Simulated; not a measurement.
```
CELL_PARAMETERS angstrom
4.02485 0.00000 0.00000
0.00000 4.02485 0.00000
0.00000 0.00000 4.02485
ATOMIC_POSITIONS crystal
K 0.50000 0.50000 0.50000
Ta 0.00000 0.00000 0.00000
O 0.50000 0.00000 0.00000
O 0.00000 0.50000 0.00000
O 0.00000 0.00000 0.50000
```

Space group Pm-3m.

All numbers below come from DFT PBE, scalar-relativistic, plane waves, PAW.

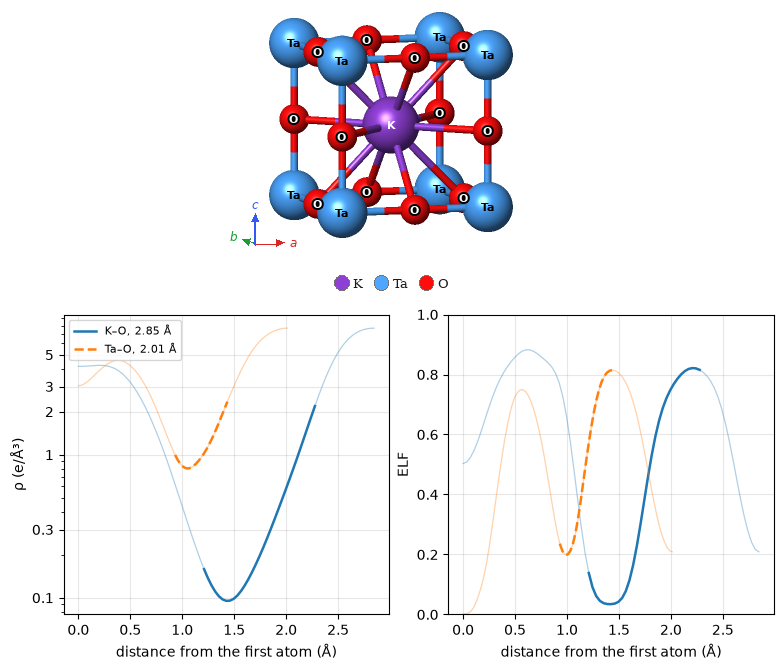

KTaO3. Valence pseudo-density and electron localisation function along straight lines between neighbouring atoms. Thin, pale parts lie inside the atomic spheres. The structure is drawn too.

Core electrons are frozen (PAW), and the valence fields are smoothed inside the atomic spheres.

### Compare the contacts.

K–O (2.85 Å): ρ is about 0.1 e/Å³ halfway; the ELF is about 0.05 at the midpoint (an ionic contact with no shared pair).
Ta–O (2.01 Å): the density is about 0.83 e/Å³ at the midpoint; the ELF peaks at about 0.80 in the valence shell of O, 0.6 Å from its nucleus, and drops to about 0.20 between the two atoms: no shared electron pair shows on this line.

The PBE cell relaxation behind this (5 atoms in its input) took 17 s (wall time) on one thread of Arm Neoverse V2, with a peak memory of 0.45 GiB. The command was `dft run input.yaml --threads 1 --pin off --max-ram 2048MiB --backend cpu --events-out ev --progress --plain --runs-dir out`. The host was shared, so the time is rough. The program was a development build.
